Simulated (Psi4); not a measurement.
# HF/3-21G run of C6H6 (fulvene)

What is the vertical ionisation energy of C6H6 (fulvene) at HF/3-21G? 

Program for the calculation: Psi4 1.11.

3 further runs of the same task are left out: 2 that didn't finish, 1 set aside as unsound or not needed.

**Experimental background.**

NIST CCCBDB quotes, for the gas: dipole moment 0.42 D.

The runs below are set against these values where they give the same quantity.

### 1 Starting point

The species is C6H6 (12 atoms), meant as a singlet with charge 0. SMILES: `C=C1C=CC=C1`. The coordinates come from a PBE0-D4/def2-TZVP relaxation.

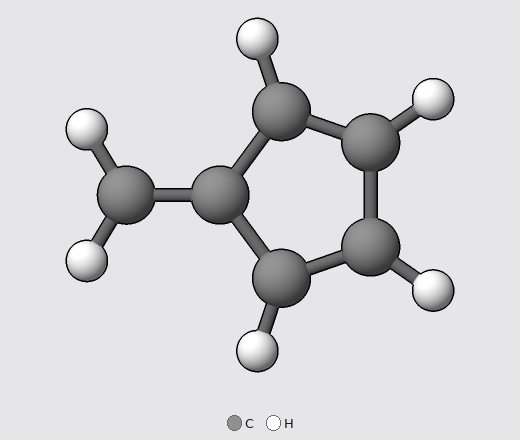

The structure, seen from a chosen angle (carbon grey, hydrogen white).

### 2 Energy and forces at HF/3-21G

The input, job.inp:

```
memory 1.6 GB

molecule system {
  0 1
  C
  C 1 R2
  C 2 R3 1 A3
  C 3 R4 2 A4 1 D4
  C 4 R5 3 A5 2 D5
  C 5 R6 4 A6 3 D6
  H 1 R7 2 A7 6 D7
  H 1 R8 7 A8 2 D8
  H 3 R9 4 A9 5 D9
  H 4 R10 3 A10 9 D10
  H 5 R11 6 A11 2 D11
  H 6 R12 5 A12 11 D12

  R2 = 1.336047
  R3 = 1.464752
  A3 = 126.8287
  R4 = 1.346037
  A4 = 107.78541
  D4 = 179.96819
  R5 = 1.466417
  A5 = 109.04265
  D5 = 0.0041
  R6 = 1.345999
  A6 = 109.04072
  D6 = -0.00142
  R7 = 1.084226
  A7 = 121.33672
  D7 = -0.00042
  R8 = 1.08432
  A8 = 117.32068
  D8 = -179.98648
  R9 = 1.080512
  A9 = 127.64726
  D9 = -179.99396
  R10 = 1.081752
  A10 = 126.40277
  D10 = 0.00257
  R11 = 1.081772
  A11 = 126.40885
  D11 = 179.99317
  R12 = 1.080614
  A12 = 127.64034
  D12 = -0.01043
  symmetry c1
  no_reorient
  no_com
}

set basis 3-21G
set puream true
set e_convergence 1e-09
set d_convergence 1e-08
set scf_type pk

e, wfn = gradient('scf', return_wfn=True)
oeprop(wfn, 'MAYER_INDICES', 'LOWDIN_CHARGES', 'WIBERG_LOWDIN_INDICES', title='SCF')
print_variables()
```

Run with:

```
$ psi4 job.inp job.out -n 1
```

job.out:

```text
[...]
  Running in c1 symmetry.
[...]
  Nuclear repulsion =  201.663544855809675
[...]
  Multiplicity = 1
[...]
  Nalpha       = 21
  Nbeta        = 21
[...]
    Number of basis functions: 66
[...]
   @RHF iter   1:  -229.28858372882897   -6.03833e-01   4.55728e-03 DIIS/ADIIS
[...]
   @RHF iter  12:  -229.35247455795940   -3.66640e-12   4.47444e-09 DIIS
[...]
    Orbital Energies [Eh]
    ---------------------
    Doubly Occupied:
       1A    -11.195046     2A    -11.187180     3A    -11.173957
       4A    -11.173503     5A    -11.168522     6A    -11.168263
       7A     -1.169188     8A     -1.029907     9A     -0.970078
      10A     -0.857344    11A     -0.741597    12A     -0.725177
      13A     -0.690658    14A     -0.607440    15A     -0.566026
      16A     -0.557409    17A     -0.518241    18A     -0.508005
      19A     -0.486467    20A     -0.344763    21A     -0.307951
[...]
  @RHF Final Energy:  -229.35247455795940
   => Energetics <=
    Nuclear Repulsion Energy =            201.6635448558096755
    One-Electron Energy =                -707.7385916659379745
    Two-Electron Energy =                 276.7225722521689022
    Total Energy =                       -229.3524745579593969
[...]
 Multipole Moments:
 ------------------------------------------------------------------------------------
     Multipole            Electronic (a.u.)      Nuclear  (a.u.)        Total (a.u.)
 ------------------------------------------------------------------------------------
 L = 1.  Multiply by 2.5417464519 to convert [e a0] to [Debye]
 Dipole X            :         -0.0003658            0.0004967            0.0001309
 Dipole Y            :         -0.0000400            0.0000546            0.0000146
 Dipole Z            :          0.8963829           -1.1860569           -0.2896740
 Magnitude           :                                                    0.2896740
[...]
  -Total Gradient:
     Atom            X                  Y                   Z
    ------   -----------------  -----------------  -----------------
       1       -0.000010042274     0.000042319376    -0.008735131182
       2       -0.000012813779     0.000070108597     0.033811078556
       3        0.000012041463     0.011838990437    -0.014821604546
       4        0.000013454601     0.021380689552     0.000867422833
       5       -0.000013307192    -0.021342720415     0.000817113573
       6       -0.000001088525    -0.012003922940    -0.014802350036
       7        0.000017771567     0.007504436106    -0.003504310431
       8       -0.000000168574    -0.007558049030    -0.003549576230
       9       -0.000009894153    -0.009135934900    -0.003072215167
      10       -0.000000786698    -0.005969649639     0.008029223833
      11        0.000010764771     0.005969434598     0.008048799434
      12       -0.000005931209     0.009204298258    -0.003088450636
[...]
```

Wall time 3.9 s (1 thread of AMD EPYC 7R43 (Zen 3), shared host); peak memory 0.21 GiB.

### 3 The doublet cation: the energy at UHF/3-21G

The input, c6h6_ase.py:

```python
import numpy as np
from ase.calculators.psi4 import Psi4
from ase import Atoms

a = Atoms(['C', 'C', 'C', 'C', 'C', 'C', 'H', 'H', 'H', 'H', 'H', 'H'], positions=[
    [-0.818100, -1.597600, 0.906600],
    [-0.269900, -0.537800, 0.305500],
    [0.652900, 0.430400, 0.902600],
    [0.964800, 1.337500, -0.041700],
    [0.261500, 0.997400, -1.282700],
    [-0.471600, -0.113400, -1.081700],
    [-1.493400, -2.259800, 0.376500],
    [-0.605400, -1.830200, 1.944100],
    [1.002400, 0.394600, 1.924400],
    [1.624900, 2.186300, 0.076600],
    [0.333200, 1.561600, -2.202900],
    [-1.104400, -0.624200, -1.793300],
])
calc = Psi4(atoms=a, method='scf', basis='3-21G', memory='1600MB', num_threads=1, charge=1, multiplicity=2, label='psi4-calc', reference='uhf')
calc.psi4.set_options({'puream': True, 'e_convergence': 1e-09, 'd_convergence': 1e-08, 'scf_type': 'pk', 'maxiter': 200})
a.calc = calc

print(f'energy: {a.get_potential_energy():.6f} eV')
```

Run with:

```
$ python c6h6_ase.py
```

psi4-calc.dat:

```text
[...]
  Running in c1 symmetry.
[...]
  Nuclear repulsion =  201.663546874712381
[...]
  Multiplicity = 2
[...]
  Nalpha       = 21
  Nbeta        = 20
[...]
    Number of basis functions: 66
[...]
   @UHF iter   1:  -229.03550673932804   -3.50756e-01   3.71857e-03 DIIS/ADIIS
[...]
   @UHF iter  30:  -229.09207372625644   -1.68257e-11   7.71804e-09 DIIS
[...]
   @S^2 Observed:                9.914024942E-01
[...]
    Orbital Energies [Eh]
    ---------------------
    Alpha Occupied:
       1A    -11.441804     2A    -11.441555     3A    -11.435250
       4A    -11.434800     5A    -11.402339     6A    -11.393875
       7A     -1.431430     8A     -1.251258     9A     -1.248226
      10A     -1.089266    11A     -0.980623    12A     -0.974420
      13A     -0.911764    14A     -0.819492    15A     -0.814180
      16A     -0.790504    17A     -0.760711    18A     -0.759708
      19A     -0.713462    20A     -0.600931    21A     -0.564919
    Alpha Virtual:
      22A     -0.171518    23A      0.023230    24A      0.071718
      25A      0.085885    26A      0.118324    27A      0.119369
[...]
  @UHF Final Energy:  -229.09207372625644
   => Energetics <=
    Nuclear Repulsion Energy =            201.6635468747123809
    One-Electron Energy =                -697.8140470082548745
    Two-Electron Energy =                 267.0584264072860492
    Total Energy =                       -229.0920737262564444
  UHF NO Occupations:
  HONO-2 :   19  A 1.9730856
  HONO-1 :   20  A 1.9062376
[...]
 Multipole Moments:
 ------------------------------------------------------------------------------------
     Multipole            Electronic (a.u.)      Nuclear  (a.u.)        Total (a.u.)
 ------------------------------------------------------------------------------------
 L = 1.  Multiply by 2.5417464519 to convert [e a0] to [Debye]
 Dipole X            :          0.5369772           -0.4862972            0.0506800
 Dipole Y            :          1.0385240           -0.9411144            0.0974096
 Dipole Z            :         -0.5890332            0.5334308           -0.0556024
 Magnitude           :                                                    0.1230801
[...]
```

The script printed:

```text
energy: -6233.912853 eV
```

Run time: 3.3 s. Hardware: 1 thread of AMD EPYC 7R43 (Zen 3), shared host; peak memory 0.22 GiB.

### 4 Results

At HF/3-21G:

```
                                          quantity          value
                        singlet C6H6: total energy  -229.35247 Eh
                       singlet C6H6: dipole moment         0.74 D
                         singlet C6H6: HOMO energy       -8.38 eV
                         singlet C6H6: LUMO energy        2.03 eV
                       singlet C6H6: HOMO–LUMO gap       10.41 eV
            singlet C6H6: largest force on an atom     1.739 eV/Å
                      doublet cation: total energy  -229.09207 Eh
doublet cation: HOMO energy (highest over α and β)      -15.37 eV
 doublet cation: LUMO energy (lowest over α and β)       -6.08 eV
                              doublet cation: ⟨S²⟩          0.991
vertical ionisation energy (to the doublet cation)       7.086 eV
```

What this shows: Removing an electron at fixed nuclei costs 7.09 eV (163 kcal/mol). The largest force (singlet C6H6) is 1.74 eV/Å: the shape isn't a stationary point for this species at this level. −ε(HOMO) before ionisation, 8.38 eV, is 1.29 eV above this ionisation energy. At HF/3-21G: Experiment gives 0.42 D for the dipole moment (NIST CCCBDB), so the computed value is 0.32 D (75 %) too high. ⟨S²⟩ (doublet cation) is 0.99 where a pure doublet has 0.75: the reference is spin-contaminated.
